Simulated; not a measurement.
## Charge state −1 of H_N in Be3N2 (P6_3/mmc)

Wanted: the geometry of H_N at charge −1 in Be3N2 (P6_3/mmc), and the states that it brings. We take a cell of 120 host atoms with 1 N taken out and 1 H put in.

Calculated with an electronic-structure code; plane-wave PAW DFT, PBEsol; relaxation and single points of a defect supercell at fixed charge in a uniform background.

## Step 1: The starting structure

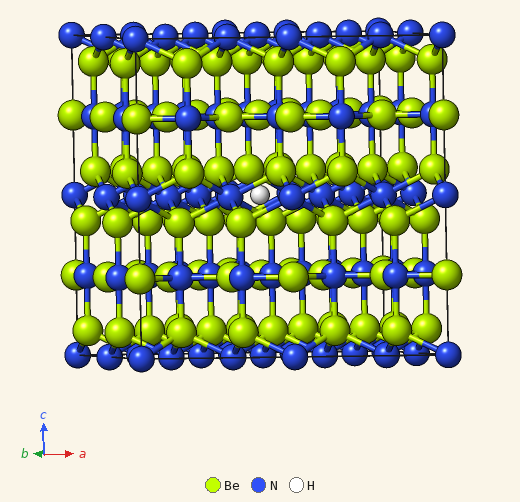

Start, viewed slightly off an axis; beryllium green, nitrogen blue, hydrogen white. Some periodic images of atoms are drawn too.

The cell holds 120 atoms: 72 Be, 47 N and 1 H. Cell: a = 9.829 Å, b = 9.829 Å, c = 9.710 Å, α = 90.0°, β = 90.0°, γ = 120.0°. It derives from Be3N2 (space group P6_3/mmc). Nearest the centre at fractional (0.500, 0.500, 0.500): H112 at 0.00 Å, Be42 at 1.81 Å, Be70 at 1.81 Å, Be95 at 1.81 Å, Be94 at 1.81 Å, Be101 at 1.81 Å, Be6 at 1.81 Å, Be103 at 2.43 Å. The cell carries charge −1.

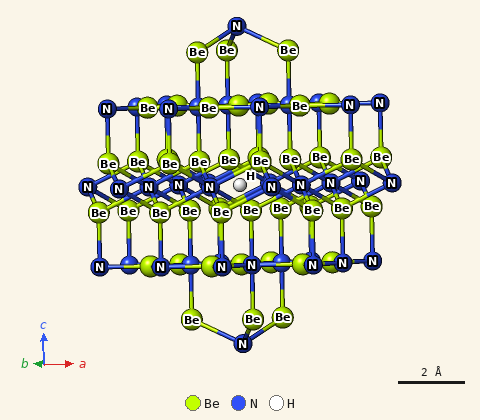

The atoms within 5 Å of the centre.

The host's dielectric constants go in as inputs: (4.54, 4.54, 5.47) for the electrons alone, (11.71, 11.71, 32.82) with the ions, from a response run on this crystal (DFPT, PBEsol) at that run's own cell.

The cell's shortest repeat is 9.7 Å.

Spin is on, and the cell's moment is fixed at 1 μB.

## Step 2: Relaxing the atoms, PBEsol

Random displacements of about 0.05 Å break the site symmetry at the start, so that the relaxation can reach a distorted minimum if there is one. Forces are taken at one point at (¼, ¼, ¼). The cell holds 1 electron more than the neutral one, with a uniform background that keeps it neutral on the whole. The electron count is odd, so at least one spin is unpaired; this run locks the moment at 1 μB.

File qm1_M1.relax/input.yaml:

```yaml
crystal:
  lattice:
    - [8.51188336, 4.91433815, 0.0]
    - [-8.51188336, 4.91433815, 0.0]
    - [0.0, 0.0, 9.71005664]
  atoms:
    - { symbol: Be, position: [0.0, 0.33333333, 0.07824696] }
    - { symbol: Be, position: [0.16666667, 0.16666667, 0.07824696] }
    - { symbol: Be, position: [0.33333333, 0.0, 0.07824696] }
    - { symbol: Be, position: [0.0, 0.16666667, 0.57824696] }
    - { symbol: Be, position: [0.16666667, 0.0, 0.57824696] }
    - { symbol: Be, position: [0.33333333, 0.33333333, 0.57824696] }
    - { symbol: Be, position: [0.0, 0.16666667, 0.92175304] }
    - { symbol: Be, position: [0.16666667, 0.0, 0.92175304] }
    - { symbol: Be, position: [0.33333333, 0.33333333, 0.92175304] }
    - { symbol: Be, position: [0.0, 0.33333333, 0.42175304] }
    - { symbol: Be, position: [0.16666667, 0.16666667, 0.42175304] }
    - { symbol: Be, position: [0.33333333, 0.0, 0.42175304] }
    - { symbol: Be, position: [0.0, 0.0, 0.25] }
    - { symbol: Be, position: [0.16666667, 0.33333333, 0.25] }
    - { symbol: Be, position: [0.33333333, 0.16666667, 0.25] }
    - { symbol: Be, position: [0.0, 0.0, 0.75] }
    - { symbol: Be, position: [0.16666667, 0.33333333, 0.75] }
    - { symbol: Be, position: [0.33333333, 0.16666667, 0.75] }
    - { symbol: "N", position: [0.0, 0.0, 0.0] }
    - { symbol: "N", position: [0.16666667, 0.33333333, 0.0] }
    - { symbol: "N", position: [0.33333333, 0.16666667, 0.0] }
    - { symbol: "N", position: [0.0, 0.0, 0.5] }
    - { symbol: "N", position: [0.16666667, 0.33333333, 0.5] }
    - { symbol: "N", position: [0.33333333, 0.16666667, 0.5] }
    - { symbol: "N", position: [0.0, 0.33333333, 0.25] }
    - { symbol: "N", position: [0.16666667, 0.16666667, 0.25] }
    - { symbol: "N", position: [0.33333333, 0.0, 0.25] }
    - { symbol: "N", position: [0.0, 0.16666667, 0.75] }
    - { symbol: "N", position: [0.16666667, 0.0, 0.75] }
    - { symbol: "N", position: [0.33333333, 0.33333333, 0.75] }
    - { symbol: Be, position: [0.0, 0.83333333, 0.07824696] }
    - { symbol: Be, position: [0.16666667, 0.66666667, 0.07824696] }
    - { symbol: Be, position: [0.33333333, 0.5, 0.07824696] }
    - { symbol: Be, position: [0.0, 0.66666667, 0.57824696] }
    - { symbol: Be, position: [0.16666667, 0.5, 0.57824696] }
    - { symbol: Be, position: [0.33333333, 0.83333333, 0.57824696] }
    - { symbol: Be, position: [0.0, 0.66666667, 0.92175304] }
    - { symbol: Be, position: [0.16666667, 0.5, 0.92175304] }
    - { symbol: Be, position: [0.33333333, 0.83333333, 0.92175304] }
    - { symbol: Be, position: [0.0, 0.83333333, 0.42175304] }
    - { symbol: Be, position: [0.16666667, 0.66666667, 0.42175304] }
    - { symbol: Be, position: [0.33333333, 0.5, 0.42175304] }
    - { symbol: Be, position: [0.0, 0.5, 0.25] }
    - { symbol: Be, position: [0.16666667, 0.83333333, 0.25] }
    - { symbol: Be, position: [0.33333333, 0.66666667, 0.25] }
    - { symbol: Be, position: [0.0, 0.5, 0.75] }
    - { symbol: Be, position: [0.16666667, 0.83333333, 0.75] }
    - { symbol: Be, position: [0.33333333, 0.66666667, 0.75] }
    - { symbol: "N", position: [0.0, 0.5, 0.0] }
    - { symbol: "N", position: [0.16666667, 0.83333333, 0.0] }
    - { symbol: "N", position: [0.33333333, 0.66666667, 0.0] }
    - { symbol: "N", position: [0.0, 0.5, 0.5] }
    - { symbol: "N", position: [0.16666667, 0.83333333, 0.5] }
    - { symbol: "N", position: [0.33333333, 0.66666667, 0.5] }
    - { symbol: "N", position: [0.0, 0.83333333, 0.25] }
    - { symbol: "N", position: [0.16666667, 0.66666667, 0.25] }
    - { symbol: "N", position: [0.33333333, 0.5, 0.25] }
    - { symbol: "N", position: [0.0, 0.66666667, 0.75] }
    - { symbol: "N", position: [0.16666667, 0.5, 0.75] }
    - { symbol: "N", position: [0.33333333, 0.83333333, 0.75] }
    - { symbol: Be, position: [0.5, 0.33333333, 0.07824696] }
    - { symbol: Be, position: [0.66666667, 0.16666667, 0.07824696] }
    - { symbol: Be, position: [0.83333333, 0.0, 0.07824696] }
    - { symbol: Be, position: [0.5, 0.16666667, 0.57824696] }
    - { symbol: Be, position: [0.66666667, 0.0, 0.57824696] }
    - { symbol: Be, position: [0.83333333, 0.33333333, 0.57824696] }
    - { symbol: Be, position: [0.5, 0.16666667, 0.92175304] }
    - { symbol: Be, position: [0.66666667, 0.0, 0.92175304] }
    - { symbol: Be, position: [0.83333333, 0.33333333, 0.92175304] }
    - { symbol: Be, position: [0.5, 0.33333333, 0.42175304] }
    - { symbol: Be, position: [0.66666667, 0.16666667, 0.42175304] }
    - { symbol: Be, position: [0.83333333, 0.0, 0.42175304] }
    - { symbol: Be, position: [0.5, 0.0, 0.25] }
    - { symbol: Be, position: [0.66666667, 0.33333333, 0.25] }
    - { symbol: Be, position: [0.83333333, 0.16666667, 0.25] }
    - { symbol: Be, position: [0.5, 0.0, 0.75] }
    - { symbol: Be, position: [0.66666667, 0.33333333, 0.75] }
    - { symbol: Be, position: [0.83333333, 0.16666667, 0.75] }
    - { symbol: "N", position: [0.5, 0.0, 0.0] }
    - { symbol: "N", position: [0.66666667, 0.33333333, 0.0] }
    - { symbol: "N", position: [0.83333333, 0.16666667, 0.0] }
    - { symbol: "N", position: [0.5, 0.0, 0.5] }
    - { symbol: "N", position: [0.66666667, 0.33333333, 0.5] }
    - { symbol: "N", position: [0.83333333, 0.16666667, 0.5] }
    - { symbol: "N", position: [0.5, 0.33333333, 0.25] }
    - { symbol: "N", position: [0.66666667, 0.16666667, 0.25] }
    - { symbol: "N", position: [0.83333333, 0.0, 0.25] }
    - { symbol: "N", position: [0.5, 0.16666667, 0.75] }
    - { symbol: "N", position: [0.66666667, 0.0, 0.75] }
    - { symbol: "N", position: [0.83333333, 0.33333333, 0.75] }
    - { symbol: Be, position: [0.5, 0.83333333, 0.07824696] }
    - { symbol: Be, position: [0.66666667, 0.66666667, 0.07824696] }
    - { symbol: Be, position: [0.83333333, 0.5, 0.07824696] }
    - { symbol: Be, position: [0.5, 0.66666667, 0.57824696] }
    - { symbol: Be, position: [0.66666667, 0.5, 0.57824696] }
    - { symbol: Be, position: [0.83333333, 0.83333333, 0.57824696] }
    - { symbol: Be, position: [0.5, 0.66666667, 0.92175304] }
    - { symbol: Be, position: [0.66666667, 0.5, 0.92175304] }
    - { symbol: Be, position: [0.83333333, 0.83333333, 0.92175304] }
    - { symbol: Be, position: [0.5, 0.83333333, 0.42175304] }
    - { symbol: Be, position: [0.66666667, 0.66666667, 0.42175304] }
    - { symbol: Be, position: [0.83333333, 0.5, 0.42175304] }
    - { symbol: Be, position: [0.5, 0.5, 0.25] }
    - { symbol: Be, position: [0.66666667, 0.83333333, 0.25] }
    - { symbol: Be, position: [0.83333333, 0.66666667, 0.25] }
    - { symbol: Be, position: [0.5, 0.5, 0.75] }
    - { symbol: Be, position: [0.66666667, 0.83333333, 0.75] }
    - { symbol: Be, position: [0.83333333, 0.66666667, 0.75] }
    - { symbol: "N", position: [0.5, 0.5, 0.0] }
    - { symbol: "N", position: [0.66666667, 0.83333333, 0.0] }
    - { symbol: "N", position: [0.83333333, 0.66666667, 0.0] }
    - { symbol: H, position: [0.5, 0.5, 0.5] }
    - { symbol: "N", position: [0.66666667, 0.83333333, 0.5] }
    - { symbol: "N", position: [0.83333333, 0.66666667, 0.5] }
    - { symbol: "N", position: [0.5, 0.83333333, 0.25] }
    - { symbol: "N", position: [0.66666667, 0.66666667, 0.25] }
    - { symbol: "N", position: [0.83333333, 0.5, 0.25] }
    - { symbol: "N", position: [0.5, 0.66666667, 0.75] }
    - { symbol: "N", position: [0.66666667, 0.5, 0.75] }
    - { symbol: "N", position: [0.83333333, 0.83333333, 0.75] }
  host:
    repeats: [2, 2, 1]
    atoms:
      - { symbol: Be, position: [0.0, 0.66666667, 0.07824696] }
      - { symbol: Be, position: [0.33333333, 0.33333333, 0.07824696] }
      # ... 28 more atoms of the perfect host
total_charge: -1
basis:
  ecutwfc: 420
  xc_grid: 2
hamiltonian:
  xc: pbesol
kpoints:
  mp_grid: { grid: [1, 1, 1], shift: [0.25, 0.25, 0.25] }
magnetization:
  spin_polarized: true
  initial_magnetization: 1
  spin_locking: { lock_magnetization: hard }
scf:
  occupations: { method: fixed }
  max_iter: 100
output:
  forces: true
  charged_corrections:
    epsilon: [4.54, 4.54, 5.47]
    static_epsilon: [11.71, 11.71, 32.82]
    defect_position: [0.5, 0.5, 0.5]
relax:
  f_tol: 0.02
  max_steps: 80
  random_displacement: { amplitude: 0.05, seed: 9430 }
checkpoint:
  write: "../qm1_M1.relax.run"
  compress: false
  write_wavefunctions: true
  write_every: 100000
```

Command:

```console
dft run input.yaml --threads 4 --pin off --max-ram 7536MiB --backend cpu --events-out ev --progress --plain --runs-dir out
```

Numbers of over 12 decimals in the logs are rounded to 6 here.

The log of the run:

```text
[... repeated set-up lines and file paths are left out, and long positions are rounded to six places ...]
Engine: dft, aarch64-unknown-linux-gnu
Pseudopotentials: kind: paw
Pseudopotential: Be, paw, valence charge 2, recommended cutoff 420 eV (normal), Be.paw
Pseudopotential: N, paw, valence charge 5, recommended cutoff 420 eV (normal), N.paw
Pseudopotential: H, paw, valence charge 1, recommended cutoff 420 eV (normal), H.paw
Functional definition: PBEsol
  exchange = pbesol_x
  correlation = pbesol_c
Crystal: 120 atoms, lattice volume = 812.349 Å³
Basis set: ecut = 420 eV, 15933 PW (Γ), exchange–correlation on 144×144×144 points (8 copies of the dense FFT grid, shifted against one another)
Bands: 311, of which v1, the nominal top of the filled ones, is band 191 counted from 1 (190 counted from 0)
Symmetry: 1 space group operations
k-points: 1
Non-local potential: Be, projectors of the file, l = 0: 2, l = 1: 2, l = 2: 1
Non-local potential: N, projectors of the file, l = 0: 2, l = 1: 2, l = 2: 1
Non-local potential: H, projectors of the file, l = 0: 2, l = 1: 1
PAW form: soft (Blöchl's): semilocal exchange-correlation on the pseudo side does not see the compensation charge
PAW frozen core: Be, regenerated for the run's functional, and the local potential with it (the file was generated under x = pbe(κ = 0.804, μ = 0.219515), c = pbe(β = 0.066725))
PAW frozen core: N, regenerated for the run's functional, and the local potential with it (the file was generated under x = pbe(κ = 0.804, μ = 0.219515), c = pbe(β = 0.066725))
PAW one-centre angular grid: Be, 110 points (default); XC on 64 Gauss nodes
PAW one-centre angular grid: N, 110 points (default); XC on 64 Gauss nodes
PAW one-centre angular grid: H, 110 points (default); XC on 64 Gauss nodes
Initial density: superposition of atomic densities (chi_scale 0.1, normalization cell, long waves kept (reshape's long-wave potential 0.25 eV rms))
Starting moments: Σ|m| = 1 μB on 120 of 120 sites
Initial wavefunctions: pseudopotential atomic-orbital guess
Functional: x = pbesol(κ = 0.804, μ = 0.123457), c = pbesol(β = 0.046)
SCF iter   1: F=—  HF=-24460.872120 eV  |F-HF|=—  |Δ(HF+E_count)|=         —  Δρ=5.75e-2 (↑5.72e-2 ↓5.75e-2)  dr2=1.26e2  dr2_m=5.64e-2  M=1.000 μB ∫|m|=1.001 μB  β_m=0.30  ethr=3.10e-3  ⟨swp⟩=6.0  Hψ=2292  notcnv=0  defer=234
preconditioner: auto → Resta (q_TF=auto, 2.405 Å⁻¹)  ε∞=3.4  [insulator: Δε(μ)=0.038 eV  Ē_g=16.310 eV  n_scr=198 (ndim 8)  ℏωp=25.4 eV  f_vac=0.000  ε∞_Penn≈3.4]
spin=Collinear: Resta preconditioning applied to the charge; magnetization (m = ρ↑ − ρ↓) channel mixes plain (no charge-response kernel on spin).
SCF iter   2: F=—  HF=-24432.025056 eV  |F-HF|=—  |Δ(HF+E_count)|=    2.88e1  Δρ=3.05e-2 (↑3.02e-2 ↓3.05e-2)  dr2=3.58e1  dr2_m=4.58e-2  M=1.000 μB ∫|m|=1.079 μB  β_m=0.45  ethr=3.10e-3  ⟨swp⟩=2.0  Hψ=1017  notcnv=0  defer=235
SCF iter   3: F=—  HF=-24423.358405 eV  |F-HF|=—  |Δ(HF+E_count)|=    8.67e0  Δρ=1.37e-2 (↑1.36e-2 ↓1.37e-2)  dr2=5.31e0  dr2_m=6.61e-3  M=1.000 μB ∫|m|=1.109 μB  β_m=0.50  ethr=3.10e-3  ⟨swp⟩=3.0  Hψ=786  notcnv=0  defer=236
SCF iter   4: F=—  HF=-24422.539129 eV  |F-HF|=—  |Δ(HF+E_count)|=   8.19e-1  Δρ=6.88e-3 (↑6.88e-3 ↓6.87e-3)  dr2=1.04e0  dr2_m=3.42e-2  M=1.000 μB ∫|m|=1.679 μB  β_m=0.61  ethr=1.39e-3  ⟨swp⟩=2.0  Hψ=646  notcnv=0  defer=236
SCF iter   5: F=—  HF=-24422.575265 eV  |F-HF|=—  |Δ(HF+E_count)|=   3.61e-2  Δρ=2.20e-3 (↑2.20e-3 ↓2.09e-3)  dr2=1.90e-1  dr2_m=7.56e-3  M=1.000 μB ∫|m|=1.950 μB  β_m=0.56  ethr=2.73e-4  ⟨swp⟩=3.0  Hψ=685  notcnv=0  defer=237
SCF iter   6: F=—  HF=-24422.570382 eV  |F-HF|=—  |Δ(HF+E_count)|=   4.88e-3  Δρ=1.01e-3 (↑1.01e-3 ↓8.85e-4)  dr2=1.45e-2  dr2_m=3.47e-3  M=1.000 μB ∫|m|=1.969 μB  β_m=0.66  ethr=4.97e-5  ⟨swp⟩=3.0  Hψ=685  notcnv=0  defer=237
[...]
Magnetization: 1.0000 μB (191.0000 up, 190.0000 down)
Absolute magnetization: 1.0758 μB (∫|ρ↑−ρ↓|, with the PAW one-centre terms)
Spin contamination: 0.0035 ħ² per cell (⟨S²⟩ above its minimum at these occupations)
Per-site moments (μB) at R_I (Å): [(7.518781491052095e-5, 0.686812), (3.649875330085827e-5, 0.687122), (4.754193963323753e-5, 0.688657), [... 117 left out ...]
Free energy (F): -24426.697762 eV
Harris-Foulkes:  -24426.697762 eV  (|F-HF|=1.06e-10)
Internal energy: -24426.697762 eV  (E = F + TS)
E sigma→0 (E₀):  -24426.697762 eV
Fermi energy:    10.916962 (↑ 10.916962, ↓ 9.636547) eV
--- Per-component energies (eV) ---
  E_band       = 651.945560
  E_kinetic    = 7876.062446
  E_local      = -9738.267166  (includes V_loc(G=0)·N_el)
  E_nonlocal   = 2480.173805
  E_hartree    = 3121.297405
  E_xc         = -4296.399403
  E_vxc        = -5184.008652  (∫ρ·V_xc dr)
  E_paw        = -9900.289619  (= ΣΔE_a)
  E_vpaw       = -1024.612935  (= ΣTr[D̂ρ^β])
  E_aug_tail   = 0.003203  (compensation charges beyond the density's cutoff)
  E_ewald      = -13971.285332
  E_core_change = 2.006900  (= ΣΔE_core)
  E_smearing   = -0.000000  (= −TS)
  E_closure    = 0.000000  (closes the sum)
  E_deformation_potential = -18.589464  (in the stress; not in F)
  Σ components = -24426.697762   (vs F -24426.697762, Δ=0.00e0)
--- Forces (eV/Å), atoms counted from 1 ---
  atom   1  Be     0.00628113    -0.00153568    -0.00460275
  atom   2  Be     0.00001952     0.00175154    -0.00066250
  [... 3 atoms left out ...]
  atom   6  Be    -0.01126512    -0.00957728     0.00076203
  [... 35 atoms left out ...]
  atom  42  Be    -0.00189675    -0.00128730    -0.00072941
  [... 27 atoms left out ...]
  atom  70  Be    -0.00626682     0.00905620     0.00486495
  [... 12 atoms left out ...]
  atom  83  N      0.00257713     0.00217332    -0.00240971
  [... 10 atoms left out ...]
  atom  94  Be    -0.00512461    -0.01187519    -0.00690957
  atom  95  Be    -0.00128950    -0.01048597    -0.00639212
  [... 5 atoms left out ...]
  atom 101  Be    -0.00253547    -0.00393388    -0.00836431
  [... 1 atom left out ...]
  atom 103  Be     0.01082675     0.00947648     0.00795428
  [... 2 atoms left out ...]
  atom 106  Be    -0.00509951    -0.01691188    -0.00050660
  [... 5 atoms left out ...]
  atom 112  H      0.00555423     0.00815494     0.00590900
  [... 8 atoms left out ...]
  max |Σ_I F_I| component: 7.72e-5 eV/Å
--- Charged-cell corrections in eV (Makov–Payne, q = -1.000 e, ε = [11.710, 11.710, 32.820]) ---
  F (periodic)     = -24426.697762  (uncorrected; the corrections below are reported, never added to it)
  E_corr1          = +0.124288  (monopole, q²α_M/2ε̄L, of the cell on which ε is isotropic)
  F Makov-Payne    = -24426.573474  (F + E_corr1; no measured alignment; for a localised charge, not one spread in a band: unchecked)
  no potential alignment in this run, which stands beside a crystal: run the host's input off dft write-host-input, and read the two finished runs by dft place-levels (neither reads a slab, a wire or a sheet, whose cell leaves a vacuum)
--- Band table (eV) ---
  k-point 0 ↑: bands = ["-8.3020", "-8.0508", "-7.9922", "-7.9171", [... 303 left out ...] "19.4133", "19.4649", "19.4811", "19.5200"]
  k-point 0 ↓: bands = ["-8.2951", "-8.0453", "-7.9838", "-7.9088", [... 303 left out ...] "19.4282", "19.4819", "19.5043", "19.5358"]
--- Relaxed structure (20 steps of the walk, 19 accepted, 0 SCFs on fresh bases) ---
  F+E_penalty+E_count = -24426.69776200 eV   max|allowed force component| = 1.691e-2 eV/Å
  atoms:
    - { symbol: Be, position: [0.000572, 0.332480, 0.076209] }
    - { symbol: Be, position: [0.170036, 0.168726, 0.076220] }
    [... 3 atoms left out ...]
    - { symbol: Be, position: [0.313508, 0.324699, 0.580989] }
    [... 35 atoms left out ...]
    - { symbol: Be, position: [0.327699, 0.489899, 0.423289] }
    [... 27 atoms left out ...]
    - { symbol: Be, position: [0.508911, 0.344539, 0.416532] }
    [... 12 atoms left out ...]
    - { symbol: N, position: [0.671029, 0.333788, 0.499021] }
    [... 10 atoms left out ...]
    - { symbol: Be, position: [0.501989, 0.673841, 0.583781] }
    - { symbol: Be, position: [0.681717, 0.509734, 0.572397] }
    [... 5 atoms left out ...]
    - { symbol: Be, position: [0.672651, 0.657794, 0.420079] }
    [... 1 atom left out ...]
    - { symbol: Be, position: [0.502266, 0.498585, 0.273241] }
    [... 2 atoms left out ...]
    - { symbol: Be, position: [0.497766, 0.503062, 0.729573] }
    [... 5 atoms left out ...]
    - { symbol: H, position: [0.418486, 0.495942, 0.568549] }
    [... 8 atoms left out ...]
[key lines of the parts left out:]
SCF converged after 7 iterations
```

Wall time 8 min (4 threads of Arm Neoverse V2, shared host); peak memory 2.9 GiB; 31 min of CPU time.

Relaxation path:

```tsv
step	energy less that of the first step (eV)	largest force component (eV/Å)
1	0.0000	2.3033
2	-1.8205	1.1154
3	-2.7628	0.4900
4	-3.0276	1.0123
5	-3.3704	0.9696
6	-3.6020	0.7144
7	-3.7704	0.2956
8	-3.8462	0.4659
9	-3.9731	0.3179
10	-4.0128	0.2568
11	-4.0421	0.2469
12	-3.7304	1.1019
13	-4.0711	0.1050
14	-4.0730	0.2358
15	-4.0917	0.0466
16	-4.0933	0.0397
17	-4.0945	0.0684
18	-4.0967	0.0339
19	-4.0982	0.0228
20	-4.0992	0.0169
```

Relaxation step 12 was tried and not accepted.

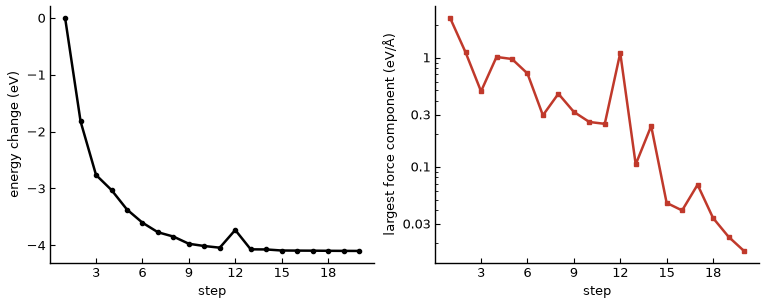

Energy and largest force along the relaxation.

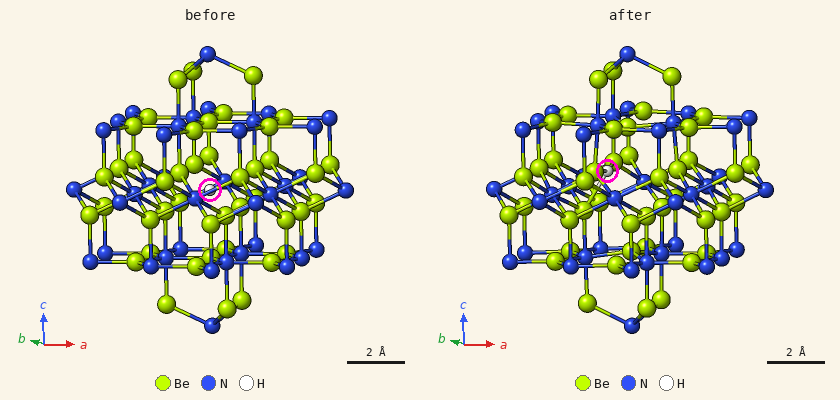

Before and after: the atoms that start within 5 Å of the centre. H112, which moves most, is ringed if it is among them.

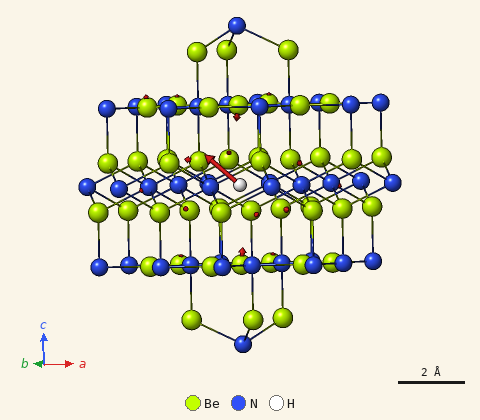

Displacements in the relaxation from the typed sites near the centre, exaggerated, the mean shift taken out; the longest in the cell stands for 1.03 Å.

The atoms that moved most (Å, from the sites as typed, ahead of the random displacement, the mean shift of all atoms taken out):

```tsv
atom	dx	dy	dz	length
H112	-0.659	-0.425	0.669	1.030
Be103	0.032	0.000	0.229	0.231
Be106	-0.044	0.000	-0.195	0.200
Be6	-0.094	-0.144	0.030	0.175
Be95	0.046	0.118	-0.053	0.137
Be101	0.127	-0.018	-0.013	0.129
Be17	-0.004	-0.010	0.119	0.119
Be70	-0.019	0.095	-0.047	0.108
```

The largest force component ends at 0.0169 eV/Å, within the tolerance of 0.02 eV/Å. The energy fell by 4.10 eV, counted from the randomly displaced start.

Neighbours of H112 at the end:

```tsv
atom	distance (Å)
Be6	1.475
Be94	1.522
Be42	1.654
Be106	1.733
N30	2.264
N118	2.340
N54	2.341
N23	2.362
```

(Continued in part 2 of 2.)

[Logs are printed without paths, hosts, clocks, repeated set-up lines and the standing remarks that a program may print on its own settings, such as how far it seeks lower states.]

[Hosts, paths, dates, database ids (printed as entryN), source tags and the programs' standing remarks are cut or masked in the printed files.]

[A defect's name tells the site on which it was built; relaxed atoms can leave that site.]

[For some hosts the program warned that the k-mesh of the response run may be too coarse for force constants and the static dielectric constant; such warnings are not shown here.]
